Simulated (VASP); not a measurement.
# Electron bands of TiCo₃ by spin

TiCo₃ (space group Pm3̄m, No. 221), with a = 3.571 Å. Computed with PBEsol in VASP (8 × 8 × 8 k-points). The cell of 4 atoms carries a moment of 0.93 μB. Zero is the Fermi level, the same for both spins.

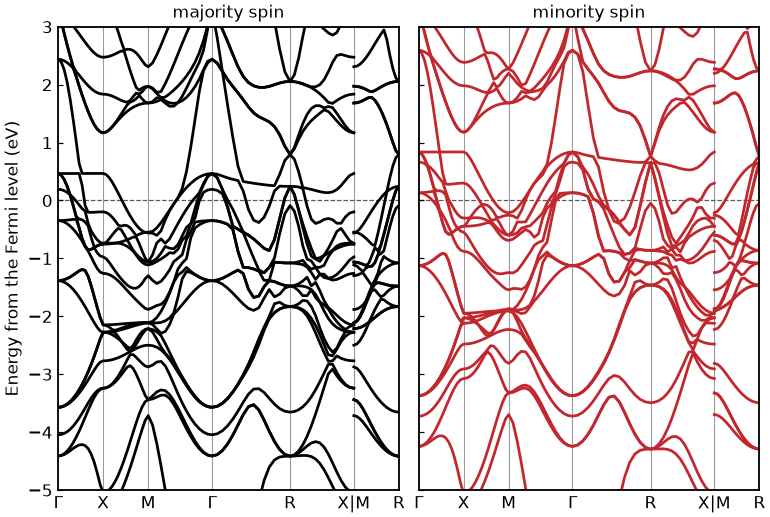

Five majority bands cross the Fermi level. Seven minority bands cross the Fermi level. The bands are those of this one magnetic state; whether another order of the moments lies lower isn't tested here.

Measured cost: 67 s on 4 MPI ranks of AMD EPYC 7R43 (Zen 3), shared host (VASP, SCF and bands, PBEsol, spin-polarised, TiCo3, 4 atoms, k-mesh 8×8×8, cutoff 400 eV).
